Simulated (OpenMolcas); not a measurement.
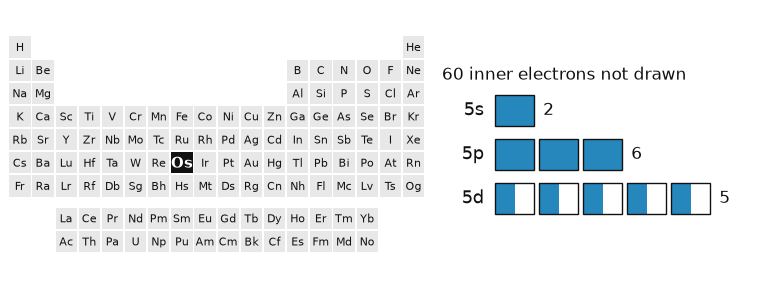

Left, the place of osmium in the periodic table; right, the outer shells of the leading configuration of the lowest level: a box for each of the 2l + 1 orbitals, shaded by the share of the shell that is filled, with the electron count at the right.

**Multiconfigurational calculation: Os³⁺ (part 1 of 2)**

System: Os³⁺.
Method: state-averaged CASSCF, active space 5 electrons in the shell 5d, basis ANO-R1, X2C scalar Hamiltonian, spin-orbit coupling by RASSI with atomic mean-field integrals (OpenMolcas).

### Results in brief

- outcome: converged
- lowest level: 5d⁵ ⁶S₅/₂
- first excited level: 5d⁵ J = 5/2 (even, mixed, level 2), 20,650 cm⁻¹
- energy of the lowest spin-free term: −17248.45466 hartree
- energy of the lowest spin-orbit level: −17248.46759 hartree
- largest spread among components of a term: 0.0 cm⁻¹
- hardware: 1 thread of Arm Neoverse V1, 24 GiB of memory available, shared host
- wall time: 28 s

### Remarks

Without dynamic correlation the splittings between terms come out too large, often by 20 to 50 %. Caveats: small basis contracted for the neutral atom, rough for a high charge; only configurations of the active space are included.

### The input
```
&GATEWAY
Coord
1

Os 0.0 0.0 0.0
Basis=ANO-R1
Group=XYZ
NoMove
AngMom=0.0 0.0 0.0
AMFI
&SEWARD
&RASSCF
FileOrb=start.orb
Symmetry=1
Spin=6
nActEl=5 0 0
Inactive=15 19
Ras2=5 0
CIRoot=1 1 1
SDav=1
CIMx=300
Iter=120 100
PrWF=0.3
OrbListing=Nothing
MaxOrb=0
Atom
>>> COPY $Project.JobIph JOB001
&RASSCF
FileOrb=start.orb
Symmetry=1
Spin=4
nActEl=5 0 0
Inactive=15 19
Ras2=5 0
CIRoot=24 24 1
SDav=24
CIMx=300
Iter=120 100
PrWF=0.3
OrbListing=Nothing
MaxOrb=0
Atom
>>> COPY $Project.JobIph JOB002
&RASSCF
FileOrb=start.orb
Symmetry=1
Spin=2
nActEl=5 0 0
Inactive=15 19
Ras2=5 0
CIRoot=75 75 1
SDav=75
CIMx=300
Iter=120 100
PrWF=0.3
OrbListing=Nothing
MaxOrb=0
Atom
>>> COPY $Project.JobIph JOB003
&RASSI
NrOfJobIphs=3 1 24 75
1
1 2 3 4 5 6 7 8 9 10 11 12 13 14 15 16 17 18 19 20 21 22 23 24
1 2 3 4 5 6 7 8 9 10 11 12 13 14 15 16 17 18 19 20 21 22 23 24 25 26 27
28 29 30 31 32 33 34 35 36 37 38 39 40 41 42 43 44 45 46 47 48 49 50 51
52 53 54 55 56 57 58 59 60 61 62 63 64 65 66 67 68 69 70 71 72 73 74 75
IphNames
JOB001
JOB002
JOB003
EJob
SpinOrbit
DIPRint=1.0
SOCoupling=1000.0
Subsets=2
MEES
Property=10
'ANGMOM' 1 'ANGMOM' 2 'ANGMOM' 3 'MLTPL  1' 1 'MLTPL  1' 2 'MLTPL  1' 3
'AMFI' 1 'AMFI' 2 'AMFI' 3 'MLTPL  2' 6
SOProperty=3
'ANGMOM' 1 'ANGMOM' 2 'ANGMOM' 3
```

The file start.orb holds starting orbitals from an earlier step. A driver script formed the levels outside the program, from RASSI's spin-orbit matrix and the active-space energies, averaged over the components of each term or state.

Launched with:
```bash
OMP_NUM_THREADS=1 MOLCAS_MEM=2252 MOLCAS_PROJECT=a pymolcas a.inp > a.log  # once for each step of the input, in one work folder
```

### The program's output (extracts)
```
--- SEWARD ---
Basis set label: OS.ANO-R...7S5P4D2F.

      Electronic valence basis set:
      ------------------
      Associated Effective Charge  76.000000 au
      Associated Actual Charge     76.000000 au
      Nuclear Model: Finite nucleus - Gaussian distribution
        Gaussian exponent, Xi/bohr**(-2):  1.44428E+08

      Shell  nPrim  nBasis  Cartesian Spherical Contaminant
         s      25       7        X
         p      20       5        X
         d      15       4                 X
         f      10       2                 X
                  Relativistic X2C integrals
                  Atomic mean-field integrals
--- RASSCF ---
Wave function specifications:
      -----------------------------

      Number of closed shell electrons          68
      Number of electrons in active shells       5
      Max number of holes in RAS1 space          0
      Max nr of electrons in RAS3 space          0
      Number of inactive orbitals               34
      Number of active orbitals                  5
      Number of secondary orbitals              17
      Spin quantum number                      2.5
      State symmetry                             1
Orbital specifications:
      -----------------------

      Symmetry species                           1   2
                                                ag  au
      Frozen orbitals                            0   0
      Inactive orbitals                         15  19
      Active orbitals                            5   0
      RAS1 orbitals                              0   0
      RAS2 orbitals                              5   0
      RAS3 orbitals                              0   0
      Secondary orbitals                         7  10
      Deleted orbitals                           0   0
      Number of basis functions                 27  29
      Number of CSFs                             1
      Number of root(s) required                 1
      Iter CI   SX   CI       RASSCF       Energy    max ROT     max BLB   max BLB  Level Ln srch  Step   QN
          iter iter root      energy       change     param      element    value   shift minimum  type update
 Nr of preliminary CI iterations:   1
      Total energies have been shifted. Add               -17000.00 au
        1   1    6    1  -248.32897347    0.00E+00   1.34E-01*  17  20 2  1.97E-01*  0.00   0.00    SX    NO
        2   1    6    1  -248.44186340   -1.13E-01*  3.08E-02   16  29 2 -9.77E-02*  0.00   0.00    SX    NO
        3   1    6    1  -248.45118812   -9.32E-03*  1.91E-02   15  28 2  4.79E-02*  0.00   0.00    SX    NO
        4   1    5    1  -248.45370080   -2.51E-03*  9.98E-03   12  25 2 -2.47E-02*  0.00   0.00    SX    NO
        5   1    5    1  -248.45438323   -6.82E-04*  3.45E-03   13  26 2  1.33E-02*  0.00   0.65    QN   YES
        6   1    4    1  -248.45465813   -2.75E-04*  7.70E-05   12  25 2  2.76E-04*  0.00   1.02    QN   YES
        7   1    3    1  -248.45465824   -1.15E-07*  1.26E-06   19  22 2 -7.44E-06   0.00   1.00    QN   YES
        8   1    2    1  -248.45465824   -4.73E-11   2.34E-07   18  21 2 -1.17E-06   0.00   1.22    QN   YES
      Convergence after  8 iterations
        9   1    2    1  -248.45465824    0.00E+00   2.34E-07    2  22 1 -3.46E-07   0.00   1.22    QN   YES
      Natural orbitals and occupation numbers for root  1
      sym 1:   1.000000   1.000000   1.000000   1.000000   1.000000
::    RASSCF root number  1 Total energy: -17248.45465824
--- RASSCF ---
Wave function specifications:
      -----------------------------

      Number of closed shell electrons          68
      Number of electrons in active shells       5
      Max number of holes in RAS1 space          0
      Max nr of electrons in RAS3 space          0
      Number of inactive orbitals               34
      Number of active orbitals                  5
      Number of secondary orbitals              17
      Spin quantum number                      1.5
      State symmetry                             1
Orbital specifications:
      -----------------------

      Symmetry species                           1   2
                                                ag  au
      Frozen orbitals                            0   0
      Inactive orbitals                         15  19
      Active orbitals                            5   0
      RAS1 orbitals                              0   0
      RAS2 orbitals                              5   0
      RAS3 orbitals                              0   0
      Secondary orbitals                         7  10
      Deleted orbitals                           0   0
      Number of basis functions                 27  29
      Number of CSFs                            24
      Number of root(s) required                24
      Iter CI   SX   CI       RASSCF       Energy    max ROT     max BLB   max BLB  Level Ln srch  Step   QN
          iter iter root      energy       change     param      element    value   shift minimum  type update
 Nr of preliminary CI iterations:   1
      Total energies have been shifted. Add               -17000.00 au
        1   1    4    0  -248.30904060    0.00E+00  -1.11E-02   20  27 1 -1.38E-02*  0.00   0.00    SX    NO
        2   1    4    0  -248.30963757   -5.97E-04*  2.72E-03   19  22 2  6.91E-03*  0.00   0.00    SX    NO
        3   1    4    0  -248.30969046   -5.29E-05*  1.50E-03   14  24 2 -3.05E-03*  0.00   0.00    SX    NO
        4   1    4    0  -248.30970444   -1.40E-05*  7.72E-04   14  24 2  1.64E-03*  0.00   0.00    SX    NO
        5   1    4    0  -248.30970845   -4.01E-06*  2.71E-04   14  24 2 -8.84E-04*  0.00   0.65    QN   YES
        6   1    2    0  -248.30971006   -1.61E-06*  6.68E-07   15  21 1  2.03E-06   0.00   1.00    QN   YES
        7   1    2    0  -248.30971006    7.28E-12   6.01E-08   19  22 2  4.26E-07   0.00   0.17    QN   YES
      Convergence after  7 iterations
        8   1    2    0  -248.30971006    3.64E-12   6.01E-08   15  21 1  1.35E-07   0.00   0.17    QN   YES
      Natural orbitals and occupation numbers for root  1
      sym 1:   1.000000   1.000000   1.000000   1.000000   1.000000
      Natural orbitals and occupation numbers for root  2
      sym 1:   1.000000   1.000000   1.000000   1.000000   1.000000
      Natural orbitals and occupation numbers for root  3
      sym 1:   1.000000   1.000000   1.000000   1.000000   1.000000
::    RASSCF root number  1 Total energy: -17248.33973908
::    RASSCF root number  2 Total energy: -17248.33973908
::    RASSCF root number  3 Total energy: -17248.33973908
::    RASSCF root number  4 Total energy: -17248.33973908
::    RASSCF root number  5 Total energy: -17248.33973908
::    RASSCF root number  6 Total energy: -17248.33973908
::    RASSCF root number  7 Total energy: -17248.33973908
::    RASSCF root number  8 Total energy: -17248.33973908
::    RASSCF root number  9 Total energy: -17248.33973908
::    RASSCF root number 10 Total energy: -17248.32040659
::    RASSCF root number 11 Total energy: -17248.32040659
::    RASSCF root number 12 Total energy: -17248.32040659
::    RASSCF root number 13 Total energy: -17248.31337050
::    RASSCF root number 14 Total energy: -17248.31337050
::    RASSCF root number 15 Total energy: -17248.31337050
::    RASSCF root number 16 Total energy: -17248.31337050
::    RASSCF root number 17 Total energy: -17248.31337050
::    RASSCF root number 18 Total energy: -17248.26390249
::    RASSCF root number 19 Total energy: -17248.26390249
::    RASSCF root number 20 Total energy: -17248.26390249
::    RASSCF root number 21 Total energy: -17248.26390249
::    RASSCF root number 22 Total energy: -17248.26390249
::    RASSCF root number 23 Total energy: -17248.26390249
::    RASSCF root number 24 Total energy: -17248.26390249
--- RASSCF ---
Wave function specifications:
      -----------------------------

      Number of closed shell electrons          68
      Number of electrons in active shells       5
      Max number of holes in RAS1 space          0
      Max nr of electrons in RAS3 space          0
      Number of inactive orbitals               34
      Number of active orbitals                  5
      Number of secondary orbitals              17
      Spin quantum number                      0.5
      State symmetry                             1
Orbital specifications:
      -----------------------

      Symmetry species                           1   2
                                                ag  au
      Frozen orbitals                            0   0
      Inactive orbitals                         15  19
      Active orbitals                            5   0
      RAS1 orbitals                              0   0
      RAS2 orbitals                              5   0
      RAS3 orbitals                              0   0
      Secondary orbitals                         7  10
      Deleted orbitals                           0   0
      Number of basis functions                 27  29
      Number of CSFs                            75
      Number of root(s) required                75
      Iter CI   SX   CI       RASSCF       Energy    max ROT     max BLB   max BLB  Level Ln srch  Step   QN
          iter iter root      energy       change     param      element    value   shift minimum  type update
 Nr of preliminary CI iterations:   1
      Total energies have been shifted. Add               -17000.00 au
        1   1    4    0  -248.22314105    0.00E+00  -6.59E-03   19  26 1 -8.24E-03*  0.00   0.00    SX    NO
        2   1    4    0  -248.22335306   -2.12E-04*  1.63E-03   19  22 2  4.14E-03*  0.00   0.00    SX    NO
        3   1    4    0  -248.22337205   -1.90E-05*  9.05E-04   16  26 2 -1.99E-03*  0.00   0.00    SX    NO
        4   1    4    0  -248.22337711   -5.06E-06*  4.66E-04   16  26 2  1.07E-03*  0.00   0.00    SX    NO
        5   1    4    0  -248.22337857   -1.46E-06*  1.64E-04   16  26 2 -5.81E-04*  0.00   0.65    QN   YES
        6   1    2    0  -248.22337916   -5.91E-07*  3.38E-07   15  21 1  1.35E-06   0.00   1.00    QN   YES
        7   1    2    0  -248.22337916   -2.55E-11   5.27E-08   19  22 2  2.58E-07   0.00   1.00    QN   YES
      Convergence after  7 iterations
        8   1    2    0  -248.22337916    2.18E-11   5.27E-08   15  22 1 -5.38E-09   0.00   1.00    QN   YES
      Natural orbitals and occupation numbers for root  1
      sym 1:   1.000000   1.000000   1.000000   1.000000   1.000000
      Natural orbitals and occupation numbers for root  2
      sym 1:   1.000000   1.000000   1.000000   1.000000   1.000000
      Natural orbitals and occupation numbers for root  3
      sym 1:   1.000000   1.000000   1.000000   1.000000   1.000000
::    RASSCF root number  1 Total energy: -17248.28991167
::    RASSCF root number  2 Total energy: -17248.28991167
::    RASSCF root number  3 Total energy: -17248.28991167
::    RASSCF root number  4 Total energy: -17248.28991167
::    RASSCF root number  5 Total energy: -17248.28991167
::    RASSCF root number  6 Total energy: -17248.28991167
::    RASSCF root number  7 Total energy: -17248.28991167
::    RASSCF root number  8 Total energy: -17248.28991167
::    RASSCF root number  9 Total energy: -17248.28991167
::    RASSCF root number 10 Total energy: -17248.28991167
::    RASSCF root number 11 Total energy: -17248.28991167
::    RASSCF root number 12 Total energy: -17248.28991167
::    RASSCF root number 13 Total energy: -17248.28991167
::    RASSCF root number 14 Total energy: -17248.26711137
::    RASSCF root number 15 Total energy: -17248.26711137
::    RASSCF root number 16 Total energy: -17248.26711137
::    RASSCF root number 17 Total energy: -17248.26711137
::    RASSCF root number 18 Total energy: -17248.26711137
::    RASSCF root number 19 Total energy: -17248.26320537
::    RASSCF root number 20 Total energy: -17248.26320537
::    RASSCF root number 21 Total energy: -17248.26320537
::    RASSCF root number 22 Total energy: -17248.26320537
::    RASSCF root number 23 Total energy: -17248.26320537
::    RASSCF root number 24 Total energy: -17248.26320537
::    RASSCF root number 25 Total energy: -17248.26320537
::    RASSCF root number 26 Total energy: -17248.25196037
::    RASSCF root number 27 Total energy: -17248.25196037
::    RASSCF root number 28 Total energy: -17248.25196037
::    RASSCF root number 29 Total energy: -17248.25196037
::    RASSCF root number 30 Total energy: -17248.25196037
```

(Continued in part 2.)
